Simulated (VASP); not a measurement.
# FeClO: cell size against the level of theory

How close do the usual functionals, with and without dispersion, come to the cell of FeClO? The levels: PBEsol, LDA, PBE, r2SCAN and PBEsol + D3(BJ). The start is a cell from a database of measured crystal structures.

Method: PBEsol, spin-polarised from a ferromagnetic start; plane waves and PAW (Fe, Cl, O), in the first sound run; inputs show where later runs differ, in VASP 6.6.1.

## (1) The starting structure

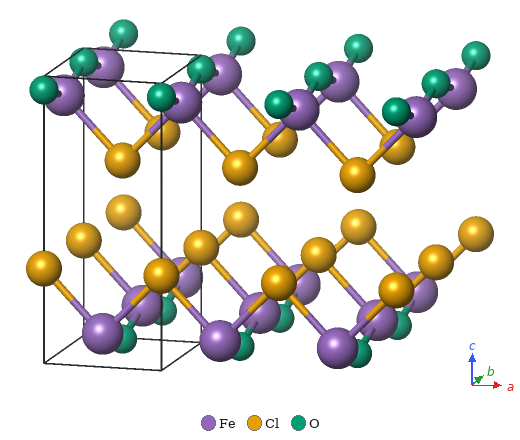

The cell as given, slightly off an axis (iron purple, chlorine orange, oxygen teal). 3×2×1 cells are drawn. Some periodic images of atoms are drawn too.

As a file:

```xyz
6
Lattice="3.3020 0.0000 0.0000 0.0000 3.7800 0.0000 0.0000 0.0000 7.9170" Properties=species:S:1:pos:R:3 pbc="T T T"
Fe    1.6510    0.0000    0.9158
Fe    0.0000    1.8900    7.0012
Cl    0.0000    0.0000    2.6128
Cl    1.6510    1.8900    5.3042
O     0.0000    0.0000    7.5345
O     1.6510    1.8900    0.3825
```

## (2) Relaxation with PBEsol

The start need not lie at this functional's minimum. ISIF = 3 frees volume, shape and positions, and EDIFFG sets the threshold on forces and stress at which the search stops. PBEsol restores the gradient expansion of exchange and is tuned for the cells of solids.

Contents of INCAR:

```
SYSTEM = FeClO
PREC = Accurate
ENCUT = 560
EDIFF = 1E-06
NELM = 100
ISMEAR = -1
SIGMA = 0.05
LREAL = .FALSE.
ALGO = Normal
GGA = PS
NBANDS = 34
ISPIN = 2
MAGMOM = 3 3 0 0 0 0
LASPH = .TRUE.
LMAXMIX = 4
LORBIT = 11
LWAVE = .FALSE.
LCHARG = .FALSE.
KPAR = 2
IBRION = 2
NSW = 60
ISIF = 3
EDIFFG = -0.01
```

Contents of POSCAR:

```
FeClO
1.0
    3.3020000000      0.0000000000      0.0000000000
    0.0000000000      3.7800000000      0.0000000000
    0.0000000000      0.0000000000      7.9170000000
Fe Cl O
2 2 2
Direct
    0.5000000000      0.0000000000      0.1156800000
    0.0000000000      0.5000000000      0.8843200000
    0.0000000000      0.0000000000      0.3300300000
    0.5000000000      0.5000000000      0.6699700000
    0.0000000000      0.0000000000      0.9516800000
    0.5000000000      0.5000000000      0.0483200000
```

Contents of KPOINTS:

```
Automatic mesh
0
Gamma
7 6 3
0 0 0
```

PAW data sets: Fe, Cl and O (PBE family, release 64).

The run is started by

```bash
mpirun -np 2 vasp_std
```

What it wrote:

```text
[banner, memory and clock lines left out]
running    2 mpi-ranks, on    1 nodes
 distrk:  each k-point on    1 cores,    2 groups
 distr:  one band on    1 cores,    1 groups

 POSCAR found type information on POSCAR FeClO
 POSCAR found :  3 types and       6 ions
|                                                                             |
|               ----> ADVICE to this user running VASP <----                  |
|                                                                             |
|     You enforced a specific xc type in the INCAR file but a different       |
|     [... a line on the potential file left out ...]
|     I HOPE YOU KNOW WHAT YOU ARE DOING!                                     |
|                                                                             |

 LDA part: xc-table for (Slater+PW92), standard interpolation
 POSCAR, INCAR and KPOINTS ok, starting setup
 FFT: planning ... GRIDC
 FFT: planning ... GRID_SOFT
 FFT: planning ... GRID
 WAVECAR not read
 entering main loop
       N       E                     dE             d eps       ncg     rms          rms(c)
DAV:   1     0.402694143599E+03    0.40269E+03   -0.18741E+04  4352   0.131E+03
DAV:   2     0.117816036445E+02   -0.39091E+03   -0.35941E+03  4462   0.324E+02
DAV:   3    -0.443654872620E+02   -0.56147E+02   -0.53242E+02  5292   0.137E+02
DAV:   4    -0.466783942762E+02   -0.23129E+01   -0.22972E+01  5424   0.307E+01
DAV:   5    -0.467558667508E+02   -0.77472E-01   -0.77372E-01  5774   0.555E+00    0.319E+01
DAV:   6    -0.451512436630E+02    0.16046E+01   -0.61403E+01  5826   0.102E+02    0.529E+01
DAV:   7    -0.383449739585E+02    0.68063E+01   -0.46889E+01  5808   0.100E+02    0.184E+01
DAV:   8    -0.377320939980E+02    0.61288E+00   -0.53940E+00  6534   0.284E+01    0.122E+01
DAV:   9    -0.379539383799E+02   -0.22184E+00   -0.32577E+00  6524   0.426E+01    0.183E+01
DAV:  10    -0.378158987485E+02    0.13804E+00   -0.12349E+00  6348   0.177E+01    0.840E+00
DAV:  11    -0.376285268070E+02    0.18737E+00   -0.65254E-01  6438   0.152E+01    0.954E-01
DAV:  12    -0.376404614065E+02   -0.11935E-01   -0.12742E-01  5270   0.206E+00    0.605E-01
DAV:  13    -0.376400654593E+02    0.39595E-03   -0.58052E-03  5846   0.571E-01    0.415E-01
DAV:  14    -0.376402880586E+02   -0.22260E-03   -0.41736E-04  6602   0.221E-01    0.270E-01
DAV:  15    -0.376404607582E+02   -0.17270E-03   -0.24941E-04  6276   0.132E-01    0.195E-01
DAV:  16    -0.376404136205E+02    0.47138E-04   -0.17288E-04  5832   0.314E-01    0.680E-02
DAV:  17    -0.376404133045E+02    0.31608E-06   -0.86424E-05  6900   0.106E-01    0.178E-02
DAV:  18    -0.376404134933E+02   -0.18886E-06   -0.10612E-05  5432   0.219E-02    0.101E-02
DAV:  19    -0.376404135128E+02   -0.19507E-07   -0.12227E-06  2654   0.885E-03
   1 F= -.37640414E+02 E0= -.37615507E+02  d E =-.376404E+02  mag=     8.8607
 curvature:   0.00 expect dE= 0.000E+00 dE for cont linesearch  0.000E+00
 trial: gam= 0.00000 g(F)=  0.183E-01 g(S)=  0.540E-01 ort = 0.000E+00 (trialstep = 0.100E+01)
 search vector abs. value=  0.723E-01
 bond charge predicted
       N       E                     dE             d eps       ncg     rms          rms(c)
DAV:   1    -0.379579589092E+02   -0.31755E+00   -0.10237E+01  5618   0.273E+01    0.531E+00
DAV:   2    -0.377032317044E+02    0.25473E+00   -0.79466E-01  6018   0.785E+00    0.282E+00
DAV:   3    -0.376858632338E+02    0.17368E-01   -0.98610E-02  6702   0.440E+00    0.159E+00
DAV:   4    -0.376847942671E+02    0.10690E-02   -0.51266E-02  6300   0.398E+00    0.973E-01
DAV:   5    -0.376826086843E+02    0.21856E-02   -0.64162E-03  6416   0.146E+00    0.444E-01
DAV:   6    -0.376830296068E+02   -0.42092E-03   -0.26732E-03  5962   0.443E-01    0.235E-01
DAV:   7    -0.376828558761E+02    0.17373E-03   -0.47271E-04  6064   0.236E-01    0.113E-01
DAV:   8    -0.376828818948E+02   -0.26019E-04   -0.20207E-04  6062   0.189E-01    0.680E-02
DAV:   9    -0.376828897666E+02   -0.78718E-05   -0.29237E-05  6390   0.696E-02    0.429E-02
DAV:  10    -0.376828843521E+02    0.54145E-05   -0.66249E-06  5896   0.433E-02    0.267E-02
DAV:  11    -0.376828868298E+02   -0.24778E-05   -0.73090E-06  4892   0.287E-02    0.204E-02
DAV:  12    -0.376828849302E+02    0.18996E-05   -0.22417E-06  3654   0.336E-02    0.607E-03
DAV:  13    -0.376828846871E+02    0.24313E-06   -0.62866E-07  2438   0.866E-03
   2 F= -.37682885E+02 E0= -.37651818E+02  d E =-.424712E-01  mag=     8.2254
[... from here on, the cycles between the ionic steps are left out ...]
   3 F= -.37684619E+02 E0= -.37652169E+02  d E =-.442050E-01  mag=     8.0315
   4 F= -.37707689E+02 E0= -.37676195E+02  d E =-.230709E-01  mag=     7.9390
   5 F= -.37739888E+02 E0= -.37710115E+02  d E =-.552697E-01  mag=     7.6617
   6 F= -.37739856E+02 E0= -.37712649E+02  d E =0.321646E-04  mag=     7.9120
   7 F= -.37746027E+02 E0= -.37717767E+02  d E =-.613920E-02  mag=     7.7955
   8 F= -.37748067E+02 E0= -.37720282E+02  d E =-.203943E-02  mag=     7.8326
   9 F= -.37749633E+02 E0= -.37722871E+02  d E =-.360585E-02  mag=     7.9065
  10 F= -.37750580E+02 E0= -.37723564E+02  d E =-.946493E-03  mag=     7.8510
  11 F= -.37750606E+02 E0= -.37723526E+02  d E =-.972200E-03  mag=     7.8247
  12 F= -.37751437E+02 E0= -.37724586E+02  d E =-.831841E-03  mag=     7.8345
  13 F= -.37752126E+02 E0= -.37725653E+02  d E =-.152031E-02  mag=     7.8459
  14 F= -.37752176E+02 E0= -.37725844E+02  d E =-.157089E-02  mag=     7.8491
  15 F= -.37752707E+02 E0= -.37726611E+02  d E =-.530633E-03  mag=     7.8128
  16 F= -.37752713E+02 E0= -.37726660E+02  d E =-.536451E-03  mag=     7.8083
  17 F= -.37753184E+02 E0= -.37727419E+02  d E =-.471250E-03  mag=     7.7828
  18 F= -.37753499E+02 E0= -.37728221E+02  d E =-.785742E-03  mag=     7.7485
  19 F= -.37753512E+02 E0= -.37728350E+02  d E =-.799596E-03  mag=     7.7418
  20 F= -.37753656E+02 E0= -.37728656E+02  d E =-.143714E-03  mag=     7.7299
  21 F= -.37753675E+02 E0= -.37728770E+02  d E =-.162918E-03  mag=     7.7233
  22 F= -.37753786E+02 E0= -.37729021E+02  d E =-.110971E-03  mag=     7.7264
  23 F= -.37753963E+02 E0= -.37729638E+02  d E =-.288076E-03  mag=     7.7346
  24 F= -.37753968E+02 E0= -.37729833E+02  d E =-.292854E-03  mag=     7.7378
  25 F= -.37753971E+02 E0= -.37729778E+02  d E =-.295705E-03  mag=     7.7366
  26 F= -.37754032E+02 E0= -.37729956E+02  d E =-.608032E-04  mag=     7.7500
  27 F= -.37754036E+02 E0= -.37730013E+02  d E =-.644937E-04  mag=     7.7559
  28 F= -.37754084E+02 E0= -.37730126E+02  d E =-.484878E-04  mag=     7.7529
  29 F= -.37754192E+02 E0= -.37730443E+02  d E =-.156859E-03  mag=     7.7442
  30 F= -.37754225E+02 E0= -.37730919E+02  d E =-.188964E-03  mag=     7.7280
  31 F= -.37754234E+02 E0= -.37730652E+02  d E =-.198709E-03  mag=     7.7378
  32 F= -.37754241E+02 E0= -.37730794E+02  d E =-.205751E-03  mag=     7.7329
  33 F= -.37754320E+02 E0= -.37731100E+02  d E =-.789383E-04  mag=     7.7097
 trial-energy change:   -0.000079  1 .order   -0.000082   -0.000181    0.000017
 step:   1.0000(harm=  1.0000)  dis= 0.00209  next Energy=   -37.754324 (dE=-0.828E-04)
 bond charge predicted
       N       E                     dE             d eps       ncg     rms          rms(c)
DAV:   1    -0.377543197134E+02    0.40246E-06   -0.49003E-04  4368   0.112E-01    0.196E-02
DAV:   2    -0.377543215409E+02   -0.18275E-05   -0.19093E-05  5818   0.324E-02    0.119E-02
DAV:   3    -0.377543216790E+02   -0.13814E-06   -0.86089E-07  2466   0.122E-02
  34 F= -.37754322E+02 E0= -.37731079E+02  d E =-.803495E-04  mag=     7.7115
 curvature:  -1.48 expect dE=-0.581E-04 dE for cont linesearch -0.775E-06
 trial: gam= 0.29394 g(F)=  0.676E-05 g(S)=  0.324E-04 ort =-0.160E-04 (trialstep = 0.107E+01)
 search vector abs. value=  0.722E-04
 reached required accuracy - stopping structural energy minimisation
```

Run time: 18 min. Hardware: 2 MPI ranks of Intel Xeon 6975P-C (Granite Rapids), shared host; peak memory 0.75 GiB; 30 min of CPU time.

Lines that name or quote the potential files are left out of all logs, and their timing lines are given in words.

Parts of OUTCAR (step 2):

```text
ion  position               nearest neighbor table
   1  0.500  0.000  0.116-   6 1.96   6 1.96   5 2.10   5 2.10   3 2.37   3 2.37   2 3.11   2 3.11
                             2 3.11   2 3.11
   2  0.000  0.500  0.884-   5 1.96   5 1.96   6 2.10   6 2.10   4 2.37   4 2.37   1 3.11   1 3.11
                             1 3.11   1 3.11
   3  0.000  0.000  0.330-   1 2.37   1 2.37
   4  0.500  0.500  0.670-   2 2.37   2 2.37
   5  0.000  0.000  0.952-   2 1.96   2 1.96   1 2.10   1 2.10
   6  0.500  0.500  0.048-   1 1.96   1 1.96   2 2.10   2 2.10

  LATTYP: Found a simple orthorhombic cell.
 ALAT       =     3.3020000000
 B/A-ratio  =     1.1447607511
 C/A-ratio  =     2.3976377953

 Subroutine GETGRP returns: Found  8 space group operations
 (whereof  4 operations were pure point group operations)

The static configuration has the point symmetry C_2v.
 The point group associated with its full space group is D_2h.

 Found     32 irreducible k-points:

   k-points           NKPTS =     32   k-points in BZ     NKDIM =     32   number of bands    NBANDS=     34

   dimension x,y,z NGX =    28 NGY =   30 NGZ =   64
   dimension x,y,z NGXF=    56 NGYF=   60 NGZF=  128

   ENCUT  =  560.0 eV  41.16 Ry    6.42 a.u.   6.37  7.29 15.28*2*pi/ulx,y,z

   NELECT =      42.0000    total number of electrons

 k-points in reciprocal lattice and weights: Automatic mesh
   0.00000000  0.00000000  0.00000000       0.008
   0.14285714  0.00000000  0.00000000       0.016
   0.28571429  0.00000000  0.00000000       0.016
   0.42857143  0.00000000  0.00000000       0.016
   0.00000000  0.16666667  0.00000000       0.016
   0.14285714  0.16666667  0.00000000       0.032
   0.28571429  0.16666667  0.00000000       0.032
   0.42857143  0.16666667  0.00000000       0.032
   0.00000000  0.33333333  0.00000000       0.016
[...]
0.28571429  0.50000000  0.33333333       0.032
   0.42857143  0.50000000  0.33333333       0.032

 average (electrostatic) potential at core
       1 -47.9954       2 -47.9954       3 -93.0082       4 -93.0082       5 -73.4210
       6 -73.4210

 E-fermi :   2.3124

 spin component 1
 k-point     1 :       0.0000    0.0000    0.0000
  band No.  band energies     occupation
    ...
     22       0.9500      1.00000
     23       1.0908      1.00000
     24       1.2273      1.00000
     25       2.0972      0.98666
     26       2.2780      0.66566
     27       7.1091      0.00000
     28       9.4827      0.00000
     29      10.3413      0.00000
     30      10.4374      0.00000
     31      11.4348      0.00000
    ...

 k-point     2 :       0.1429    0.0000    0.0000
  band No.  band energies     occupation
    ...
     22       0.9639      1.00000
     23       1.0943      1.00000
     24       1.1252      1.00000
     25       1.7950      0.99997
     26       1.9850      0.99857
     27       7.7121      0.00000
     28       9.8543      0.00000
     29      10.6679      0.00000
     30      11.1656      0.00000
     31      11.8888      0.00000
    ...

 k-point     3 :       0.2857    0.0000    0.0000
  band No.  band energies     occupation
    ...
     22       0.8411      1.00000
     23       0.9111      1.00000
     24       0.9829      1.00000
     25       1.4637      1.00000
     26       2.0148      0.99741
     27       9.0060      0.00000
     28      10.1627      0.00000
     29      10.4954      0.00000
     30      10.7822      0.00000
     31      12.5690      0.00000
    ...

 k-point     4 :       0.4286    0.0000    0.0000
  band No.  band energies     occupation
    ...
     22       0.8531      1.00000
     23       0.8648      1.00000
     24       0.9496      1.00000
     25       1.6376      1.00000
     26       2.0017      0.99800
     27       9.4929      0.00000
     28       9.5728      0.00000
     29      10.4580      0.00000
     30      11.7842      0.00000
     31      11.8512      0.00000
    ...

 k-point     5 :       0.0000    0.1667    0.0000
  band No.  band energies     occupation
    ...
     22       0.5395      1.00000
     23       1.6804      1.00000
     24       2.1462      0.96524
     25       2.1506      0.96217
     26       2.3120      0.50186
     27       7.7641      0.00000
     28      10.0033      0.00000
     29      10.0648      0.00000
     30      10.6578      0.00000
     31      11.6543      0.00000
    ...

 k-point     6 :       0.1429    0.1667    0.0000
  band No.  band energies     occupation
    ...
     22       0.5780      1.00000
     23       1.5660      1.00000
     24       1.6827      1.00000
     25       2.0994      0.98609
     26       2.2406      0.80782
     27       8.2350      0.00000
     28      10.4469      0.00000
     29      10.6774      0.00000
     30      11.2788      0.00000
     31      11.9485      0.00000
    ...

  Total       -0.0126758      0.0551719      0.0286961      0.0000000      0.0000000      0.0000000
  in kB       -0.2128165      0.9262874      0.4817833      0.0000000      0.0000000      0.0000000
  external PRESSURE =       0.3984181 kB  Pullay stress =       0.0000000 kB

  energy-cutoff  :      560.00
  volume of cell :       95.43
      direct lattice vectors                 reciprocal lattice vectors
     3.205424291  0.000000000  0.000000000     0.311971180  0.000000000  0.000000000
     0.000000000  3.779470080  0.000000000     0.000000000  0.264587357  0.000000000
     0.000000000  0.000000000  7.877092517     0.000000000  0.000000000  0.126950394

 POSITION                                       TOTAL-FORCE (eV/Angst)
 -----------------------------------------------------------------------------------
      1.60271      0.00000      0.80114         0.000000      0.000000     -0.004017
      0.00000      1.88974      7.07595         0.000000      0.000000      0.004017
      0.00000      0.00000      2.48849         0.000000      0.000000      0.004082
      1.60271      1.88974      5.38860         0.000000      0.000000     -0.004082
      0.00000      0.00000      7.33302         0.000000      0.000000      0.006107
      1.60271      1.88974      0.54408         0.000000      0.000000     -0.006107
 -----------------------------------------------------------------------------------
    total drift:                                0.000000     -0.000000     -0.000000

  FREE ENERGIE OF THE ION-ELECTRON SYSTEM (eV)
  ---------------------------------------------------
  free  energy   TOTEN  =       -37.7543216790 eV

  energy  without entropy=      -37.7078358413  energy(sigma->0) =      -37.73107876

 reached required accuracy - stopping structural energy minimisation

 total charge
# of ion       s       p       d       tot
------------------------------------------
    1        0.379   0.545   6.022   6.946
    2        0.379   0.545   6.022   6.946
    3        1.599   3.464   0.000   5.064
    4        1.599   3.464   0.000   5.064
    5        1.565   3.412   0.000   4.977
    6        1.565   3.412   0.000   4.977
--------------------------------------------------
tot          7.087  14.843  12.045  33.974

 magnetization (x)
# of ion       s       p       d       tot
------------------------------------------
    1        0.020   0.027   3.248   3.294
    2        0.020   0.027   3.248   3.294
    3        0.008   0.170   0.000   0.179
    4        0.008   0.170   0.000   0.179
    5        0.021   0.198   0.000   0.219
    6        0.021   0.198   0.000   0.219
--------------------------------------------------
tot          0.098   0.791   6.496   7.384

[... 6 further parts left out ...]
```

The magnetic state follows from one typed start and may not be the lowest. The k-mesh is coarse for a metal. The bonds form layers, held to each other by dispersion, which PBEsol lacks, so the spacing between them is unreliable. The PAW data sets were made with PBE, which is usual practice but a small mismatch for other functionals. Oxides and halides of Fe are often magnetic insulators, and a metal at this level, without U or exact exchange, may be an artefact. The run keeps the 8 symmetry operations of its start, so it cannot find a distortion of lower symmetry.

(Continued in part 2 of 4.)

[Lines on the potential files, build, host, timing and source positions are cut from VASP's logs without a mark.]

[Logs are printed without paths, hosts, clocks, repeated set-up lines and the standing remarks that a program may print on its own settings, such as how far it seeks lower states.]

[Hosts, paths, dates, database ids (printed as entryN), source tags and the programs' standing remarks are cut or masked in the printed files.]

[A measured line is paired with the nearest computed mode of its activity, which favours agreement.]

[In band tables of VASP the shares of atoms and orbitals are scaled to a sum of 1 inside the atoms' spheres.]
